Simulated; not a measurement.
# Geometry relaxation of Ti$_{8}$O$_{19}$ (part 3 of 3)

The same run, continued: Ti$_{8}$O$_{19}$ (slab, 27 atoms in the cell); DFT PBE+D3(BJ), scalar-relativistic, plane waves, PAW, no spin polarisation; cutoff 420 eV, 2×3×1 k-mesh, Gaussian smearing of 0.05 eV. The structure derives from an entry of the Crystallography Open Database. The input holds or restrains some coordinates. It belongs to a series of runs on one base structure; here: 1 O3 a cell, donor, over a top O site.

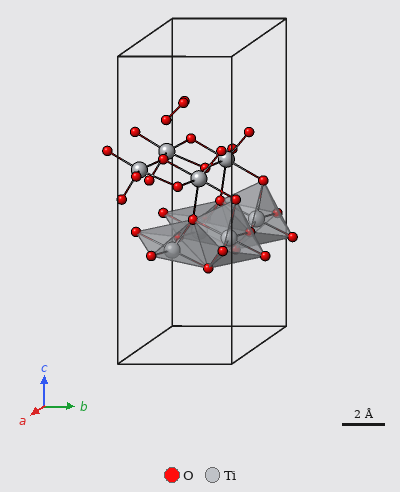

The geometry at step 24 of the log (polyhedral view of the cell of the calculation, with the vacuum cut short, seen slightly off an axis; polyhedra are completed across the faces of the cell).

### Output, continued
```
  k-point 1: bands = ["-58.9547", "-58.9334", "-58.8274", "-58.8208", "-58.7386", "-58.6565", "-58.5126", "-58.4957", "-35.3145", "-35.3065", "-35.2929", "-35.2788", "-35.2708", "-35.1721", "-35.1677", "-35.1507", "-35.1290", "-35.1034", "-35.0832", "-35.0710", "-35.0695", "-35.0591", "-34.9537", "-34.9246", "-34.8721", "-34.8458", "-34.8208", "-34.7973", "-34.7810", "-34.7630", "-34.7190", "-34.7081", "-30.0892", "-23.3204", "-19.7074", "-19.5233", "-19.4058", "-19.2223", "-18.8908", "-18.8484", "-18.8298", "-18.7075", "-18.6153", "-18.5912", "-18.5734", "-18.4691", "-18.3447", "-18.2064", "-17.4406", "-17.3922", "-15.5700", "-10.8857", "-10.6036", "-10.2464", "-6.8937", "-6.6948", "-6.6748", "-6.6534", "-6.6215", "-6.5549", "-6.4759", "-6.3188", "-6.1899", "-6.1516", "-6.1130", "-6.0743", "-5.9804", "-5.7887", "-5.6957", "-5.6698", "-5.4445", "-5.3783", "-5.3682", "-5.1409", "-5.0387", "-4.9871", "-4.9250", "-4.8432", "-4.8131", "-4.7640", "-4.6898", "-4.6065", "-4.5319", "-4.2311", "-4.1557", "-4.1128", "-3.9662", "-3.9036", "-3.7541", "-3.7190", "-3.6726", "-3.5144", "-3.5018", "-3.4626", "-3.3753", "-3.3524", "-3.3038", "-3.2504", "-3.1360", "-3.0495", "-2.8180", "-2.6278", "-2.5876", "-2.5778", "-2.2968", "-2.0243", "-0.0648", "0.4503", "0.5637", "0.6277", "0.6970", "0.7894", "0.8186", "0.8931", "1.0623", "1.1123", "1.1664", "1.1986", "1.2380", "1.2838", "1.3006", "1.4082", "1.4416", "1.5595", "1.6020", "1.7843", "1.9064", "1.9272", "2.0811", "2.1836", "2.3320", "2.4086"]
  k-point 2: bands = ["-58.9550", "-58.9338", "-58.8299", "-58.8226", "-58.7359", "-58.6548", "-58.5122", "-58.4954", "-35.3293", "-35.3253", "-35.3136", "-35.2900", "-35.2360", "-35.2203", "-35.1549", "-35.1391", "-35.1291", "-35.1210", "-35.0847", "-35.0768", "-35.0647", "-35.0553", "-34.9463", "-34.9052", "-34.8629", "-34.8326", "-34.8040", "-34.7934", "-34.7816", "-34.7777", "-34.7071", "-34.6996", "-30.0893", "-23.3206", "-19.6417", "-19.5735", "-19.2787", "-19.2695", "-19.0323", "-18.9662", "-18.7119", "-18.6944", "-18.6758", "-18.6690", "-18.5026", "-18.4603", "-18.2751", "-18.2443", "-17.4072", "-17.3881", "-15.5690", "-10.8847", "-10.6014", "-10.2464", "-6.9305", "-6.9272", "-6.7756", "-6.7337", "-6.6254", "-6.5586", "-6.4901", "-6.4016", "-6.0872", "-6.0800", "-5.9891", "-5.9643", "-5.7036", "-5.6714", "-5.5413", "-5.5274", "-5.3868", "-5.2384", "-5.1473", "-5.0045", "-4.9313", "-4.8939", "-4.8926", "-4.8494", "-4.8318", "-4.7792", "-4.7344", "-4.6730", "-4.6348", "-4.3657", "-4.2961", "-4.2396", "-4.1754", "-4.1572", "-4.0256", "-4.0104", "-3.8266", "-3.6508", "-3.5714", "-3.3684", "-3.3180", "-3.2235", "-3.2042", "-3.0783", "-3.0730", "-2.9017", "-2.8963", "-2.5229", "-2.5027", "-2.3488", "-2.3331", "-2.0296", "0.4185", "0.4383", "0.6459", "0.6583", "0.7066", "0.7242", "0.7998", "0.8112", "0.8419", "0.8671", "0.9484", "1.0037", "1.1733", "1.1931", "1.2651", "1.2917", "1.3414", "1.3524", "1.5003", "1.5299", "1.7736", "1.7860", "1.9234", "1.9868", "2.0619", "2.1091"]
  k-point 3: bands = ["-58.9546", "-58.9335", "-58.8275", "-58.8206", "-58.7386", "-58.6565", "-58.5125", "-58.4957", "-35.3153", "-35.3102", "-35.2885", "-35.2653", "-35.2359", "-35.2189", "-35.1476", "-35.1403", "-35.1273", "-35.1230", "-35.0972", "-35.0758", "-35.0657", "-35.0568", "-34.9512", "-34.9237", "-34.8748", "-34.8486", "-34.8031", "-34.7948", "-34.7863", "-34.7804", "-34.7185", "-34.7071", "-30.0892", "-23.3204", "-19.5782", "-19.4086", "-19.2503", "-19.1796", "-19.1182", "-19.0151", "-18.7125", "-18.6949", "-18.6738", "-18.6657", "-18.5849", "-18.5029", "-18.3308", "-18.2714", "-17.4336", "-17.4029", "-15.5690", "-10.8858", "-10.6041", "-10.2465", "-6.9452", "-6.9357", "-6.8516", "-6.7886", "-6.6490", "-6.5595", "-6.4759", "-6.3908", "-6.0749", "-5.9438", "-5.9040", "-5.8415", "-5.7385", "-5.6909", "-5.5696", "-5.4442", "-5.3605", "-5.2842", "-5.1629", "-5.0533", "-4.9770", "-4.9348", "-4.8915", "-4.8513", "-4.7868", "-4.7615", "-4.7349", "-4.6744", "-4.6220", "-4.4373", "-4.3488", "-4.2538", "-4.1614", "-4.0954", "-3.9672", "-3.8583", "-3.7744", "-3.7125", "-3.5768", "-3.4651", "-3.3518", "-3.2036", "-3.1624", "-3.1172", "-3.0244", "-2.9216", "-2.8891", "-2.6160", "-2.5073", "-2.3433", "-2.3088", "-2.0256", "0.3921", "0.4077", "0.5457", "0.6519", "0.6935", "0.7485", "0.8236", "0.8403", "0.8710", "0.9257", "0.9626", "1.0359", "1.1006", "1.1879", "1.2409", "1.2810", "1.3555", "1.3629", "1.5160", "1.5275", "1.7178", "1.7519", "1.8470", "1.9571", "2.1023", "2.1664"]
--- Relaxed structure (36 steps of the walk, 34 accepted, 0 SCFs on fresh bases) ---
  F+E_penalty+E_count = -30803.78483987 eV   max|allowed force component| = 2.125e-2 eV/Å
  atoms:
    - { symbol: O, position: [0.1576574046, 0.6306296184000001, 0.324624508] }
    - { symbol: O, position: [0.6576574046, 0.6306296184000001, 0.324624508] }
    - { symbol: Ti, position: [0.0676917461, 0.2707669845, 0.3543633578] }
    - { symbol: Ti, position: [0.5676917460999998, 0.2707669845, 0.3543633578] }
    - { symbol: O, position: [0.2995803411, 0.19832136450000004, 0.36035022399999994] }
    - { symbol: O, position: [0.7995803411, 0.19832136450000004, 0.36035022399999994] }
    - { symbol: O, position: [0.47772608769999997, 0.9109043507000001, 0.3841022077] }
    - { symbol: O, position: [0.9777260877, 0.9109043507000001, 0.3841022077] }
    - { symbol: Ti, position: [0.20961468269999997, 0.8384587307, 0.3900890738] }
    - { symbol: Ti, position: [0.7096146827, 0.8384587307, 0.3900890738] }
    - { symbol: O, position: [0.1196490242, 0.4785960968000001, 0.4198279237] }
    - { symbol: O, position: [0.6196490241999999, 0.4785960968000001, 0.4198279237] }
    - { symbol: O, position: [0.22466201512039596, 0.9022780452460928, 0.46808761201306853] }
    - { symbol: O, position: [0.7255400256752964, 0.9038217994145854, 0.46909462971964616] }
    - { symbol: Ti, position: [0.13345164000812818, 0.5339888567062724, 0.5040738721337285] }
    - { symbol: Ti, position: [0.6343321485741855, 0.5373489555333857, 0.502935611260473] }
    - { symbol: O, position: [0.3651979938550987, 0.4608179379383537, 0.5043555088224209] }
    - { symbol: O, position: [0.8645303135830995, 0.4585778666209297, 0.5041825934978088] }
    - { symbol: O, position: [0.5432387557185463, 0.18016419293365354, 0.5373382939655748] }
    - { symbol: O, position: [0.046394570727398214, 0.18072978615747484, 0.5380859563434652] }
    - { symbol: Ti, position: [0.2684507347849242, 0.07741042700232005, 0.5301521618873798] }
    - { symbol: Ti, position: [0.7687085804507693, 0.07614087270713475, 0.5333572296176806] }
    - { symbol: O, position: [0.1902919402008772, 0.7608820769631824, 0.5633687102478065] }
    - { symbol: O, position: [0.6892322584998839, 0.754146559879302, 0.5640575557402349] }
    - { symbol: O, position: [0.5431819160220913, 0.13318873992956137, 0.6474385091473507] }
    - { symbol: O, position: [0.7011648907511401, 0.31167499542731586, 0.6506685573471983] }
    - { symbol: O, position: [0.8318610333433915, 0.30382781374516415, 0.6169198946205444] }
```

### Trajectory as extended XYZ (Å, eV, eV/Å), 4 of the 36 frames kept, from step=1 to step=36
```
27
Lattice="7.5747 0.0000 0.0000 -1.8937 5.1467 0.0000 0.0000 0.0000 24.6439" Properties=species:S:1:pos:R:3:forces:R:3 step=1 energy=-30803.07582
O     0.0000    3.2456    8.0000    0.0007  -1.5446   1.0948
O     3.7874    3.2456    8.0000    0.0005  -1.5440   1.0960
Ti    0.0000    1.3935    8.7329    0.0001   4.0813   2.0678
Ti    3.7874    1.3935    8.7329   -0.0013   4.0766   2.0664
O     1.8937    1.0207    8.8804    0.0014   0.2000  -1.0924
O     5.6811    1.0207    8.8804   -0.0012   0.1991  -1.0917
O     1.8937    4.6881    9.4658    0.0022   0.3167   0.0851
O     5.6811    4.6881    9.4658   -0.0016   0.3156   0.0855
Ti    0.0000    4.3153    9.6133   -0.0004  -2.3067  -2.3739
Ti    3.7874    4.3153    9.6133    0.0006  -2.3076  -2.3842
O     0.0000    2.4632   10.3462   -0.0015  -0.7470   0.2140
O     3.7874    2.4632   10.3462    0.0004  -0.7397   0.2226
O     0.0002    4.6561   11.5446    0.0011   0.0088  -0.0041
O     3.7876    4.6561   11.5446   -0.0027   0.0201   0.0055
Ti   -0.0001    2.7643   12.4287    0.0145   0.0428   0.0391
Ti    3.7873    2.7643   12.4287   -0.0130   0.0212  -0.0773
O     1.8937    2.3827   12.4472    0.0181  -0.0092  -0.0172
O     5.6810    2.3827   12.4472   -0.0192  -0.0270  -0.0067
O     3.7874    0.9471   13.2779    0.0390  -0.0103   0.0553
O     0.0000    0.9471   13.2779   -0.0393  -0.0261   0.0242
Ti    1.8938    0.4102   13.0762   -0.0170  -0.0163   0.0765
Ti    5.6812    0.4102   13.0762    0.0164   0.0651  -0.1455
O    -0.0002    3.9302   13.8939   -0.0061  -0.0177  -0.0640
O     3.7872    3.9302   13.8939    0.0215  -0.0178  -0.8702
O     2.6735    3.8451   16.9899    1.7989   0.1223  -0.7696
O     3.7872    3.9302   16.2139   -2.2761  -0.1711   1.0810
O     4.9009    4.0152   16.7397    0.4679   0.0158   0.6822
27
Lattice="7.5747 0.0000 0.0000 -1.8937 5.1467 0.0000 0.0000 0.0000 24.6439" Properties=species:S:1:pos:R:3:forces:R:3 step=13 energy=-30803.49478
O     0.0000    3.2456    8.0000    0.0006  -1.5354   1.0982
O     3.7874    3.2456    8.0000    0.0006  -1.5497   1.0927
Ti    0.0000    1.3935    8.7329   -0.0003   4.0812   2.0719
Ti    3.7874    1.3935    8.7329   -0.0013   4.0789   2.0626
O     1.8937    1.0207    8.8804    0.0017   0.1986  -1.0926
O     5.6811    1.0207    8.8804   -0.0015   0.2000  -1.0939
O     1.8937    4.6881    9.4658   -0.0056   0.3145   0.0851
O     5.6811    4.6881    9.4658    0.0048   0.3144   0.0840
Ti    0.0000    4.3153    9.6133   -0.0014  -2.3064  -2.3408
Ti    3.7874    4.3153    9.6133    0.0022  -2.3001  -2.4035
O     0.0000    2.4632   10.3462   -0.0003  -0.7278   0.2075
O     3.7874    2.4632   10.3462   -0.0041  -0.7284   0.2248
O    -0.0005    4.6600   11.5482   -0.0014   0.0040   0.0081
O     3.7872    4.6615   11.5415    0.0010  -0.0078   0.0154
Ti    0.0011    2.7671   12.4286   -0.0081  -0.0054   0.0004
Ti    3.7834    2.7657   12.4275    0.0098  -0.0186  -0.0028
O     1.8926    2.3814   12.4397    0.0057  -0.0059   0.0002
O     5.6803    2.3808   12.4386   -0.0061   0.0004  -0.0035
O     3.7868    0.9502   13.2798   -0.0062   0.0134  -0.0014
O    -0.0012    0.9495   13.2849    0.0050   0.0053  -0.0060
Ti    1.8929    0.4117   13.0840   -0.0061  -0.0015  -0.0102
Ti    5.6803    0.4210   13.0689    0.0057   0.0106   0.0296
O    -0.0004    3.9272   13.8938    0.0029   0.0022   0.0065
O     3.7838    3.9341   13.8875   -0.0052   0.0204  -0.0028
O     2.8921    3.1440   16.6579    0.2215   0.3485   0.1756
O     3.8971    3.8951   16.9253    0.0433  -0.6588  -0.3960
O     5.0461    3.4825   16.5345   -0.2571   0.2530   0.1896
27
Lattice="7.5747 0.0000 0.0000 -1.8937 5.1467 0.0000 0.0000 0.0000 24.6439" Properties=species:S:1:pos:R:3:forces:R:3 step=24 energy=-30803.66247
O     0.0000    3.2456    8.0000   -0.0017  -1.5401   1.0845
O     3.7874    3.2456    8.0000   -0.0006  -1.5515   1.1029
Ti    0.0000    1.3935    8.7329   -0.0002   4.0886   2.1042
Ti    3.7874    1.3935    8.7329   -0.0060   4.0381   2.0269
O     1.8937    1.0207    8.8804    0.0340   0.2104  -1.0949
O     5.6811    1.0207    8.8804   -0.0342   0.1955  -1.0944
O     1.8937    4.6881    9.4658    0.0033   0.3198   0.1101
O     5.6811    4.6881    9.4658   -0.0348   0.3160   0.0396
Ti    0.0000    4.3153    9.6133   -0.0244  -2.3314  -2.3323
Ti    3.7874    4.3153    9.6133    0.0364  -2.2058  -2.2246
O     0.0000    2.4632   10.3462   -0.0192  -0.7596   0.1760
O     3.7874    2.4632   10.3462   -0.0200  -0.7234   0.1962
O    -0.0325    4.6530   11.5442   -0.0126  -0.0058  -0.0010
O     3.7974    4.6606   11.5530    0.0021  -0.0006  -0.0252
Ti   -0.0139    2.7646   12.4348    0.0077   0.0164   0.0105
Ti    3.7757    2.7599   12.4077   -0.0124   0.0522  -0.0126
O     1.8776    2.3844   12.4379    0.0113   0.0000   0.0060
O     5.6706    2.3775   12.4458   -0.0088   0.0141  -0.0049
O     3.7680    0.9306   13.2088   -0.0271   0.0097   0.0143
O    -0.0127    0.9528   13.2985    0.0159  -0.0015  -0.0136
Ti    1.8751    0.4128   13.0724   -0.0033  -0.0075  -0.0050
Ti    5.6665    0.4102   13.0996   -0.0140  -0.0468   0.0555
O    -0.0100    3.9326   13.8968    0.0044   0.0016  -0.0138
O     3.7715    3.9148   13.8966    0.0044  -0.0284  -0.0311
O     3.2791    1.8402   16.0666    0.2655   0.0208   0.0413
O     4.4667    2.2217   16.3082   -0.1457  -0.0793  -0.1055
O     5.4327    1.6944   15.6479   -0.0180  -0.0016  -0.0099
27
Lattice="7.5747 0.0000 0.0000 -1.8937 5.1467 0.0000 0.0000 0.0000 24.6439" Properties=species:S:1:pos:R:3:forces:R:3 step=36 energy=-30803.78484
O     0.0000    3.2456    8.0000    0.0018  -1.5697   1.0653
O     3.7874    3.2456    8.0000   -0.0039  -1.5660   1.0839
Ti    0.0000    1.3935    8.7329   -0.0059   4.0661   2.0903
Ti    3.7874    1.3935    8.7329    0.0018   4.0041   2.0246
O     1.8937    1.0207    8.8804    0.0267   0.2215  -1.0970
O     5.6811    1.0207    8.8804   -0.0259   0.2068  -1.1022
O     1.8937    4.6881    9.4658    0.0135   0.3286   0.0585
O     5.6811    4.6881    9.4658   -0.0280   0.3156   0.0524
Ti    0.0000    4.3153    9.6133   -0.0091  -2.2821  -2.3542
Ti    3.7874    4.3153    9.6133    0.0115  -2.1099  -1.9956
O     0.0000    2.4632   10.3462   -0.0037  -0.8072   0.0948
O     3.7874    2.4632   10.3462    0.0115  -0.8033   0.0815
O    -0.0069    4.6437   11.5355   -0.0012   0.0029   0.0043
O     3.7842    4.6517   11.5603    0.0043   0.0032   0.0082
Ti   -0.0003    2.7483   12.4223   -0.0046   0.0025  -0.0062
Ti    3.7873    2.7655   12.3943   -0.0015   0.0042  -0.0061
O     1.8936    2.3717   12.4293   -0.0061  -0.0027   0.0012
O     5.6802    2.3601   12.4250    0.0003   0.0001   0.0026
O     3.7737    0.9272   13.2421    0.0031   0.0028   0.0092
O     0.0092    0.9302   13.2605    0.0049  -0.0015   0.0012
Ti    1.8869    0.3984   13.0650    0.0024  -0.0075  -0.0157
Ti    5.6786    0.3919   13.1440    0.0050  -0.0097  -0.0111
O     0.0005    3.9160   13.8836    0.0025  -0.0057   0.0082
O     3.7926    3.8813   13.9006    0.0000   0.0014  -0.0048
O     3.8622    0.6855   15.9554    0.0026   0.0113   0.0002
O     4.7209    1.6041   16.0350    0.0060  -0.0213   0.0041
O     5.7258    1.5637   15.2033   -0.0079   0.0154   0.0025
```

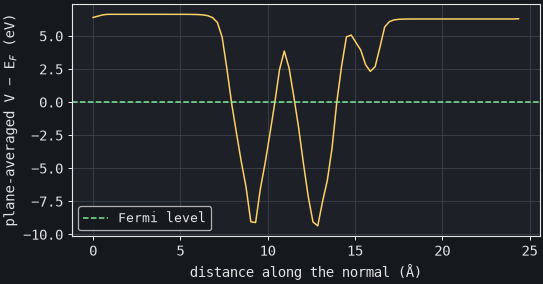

Plane average of the electrostatic potential energy of an electron across the cell, from the Fermi level. The vacuum level lies 6.29 eV above the Fermi level on the upper side and 6.64 eV on the lower.

The PBE+D3(BJ) relaxation behind this (27 atoms in its input) needed 5.6 min (wall time) on 8 threads of Arm Neoverse V2, with a peak memory of 2.2 GiB. Launch command: `dft run input.yaml --threads 8 --pin off --max-ram 20480MiB --backend cpu --events-out ev --progress --plain --runs-dir out`. The host was shared with other jobs. The program was a development build.
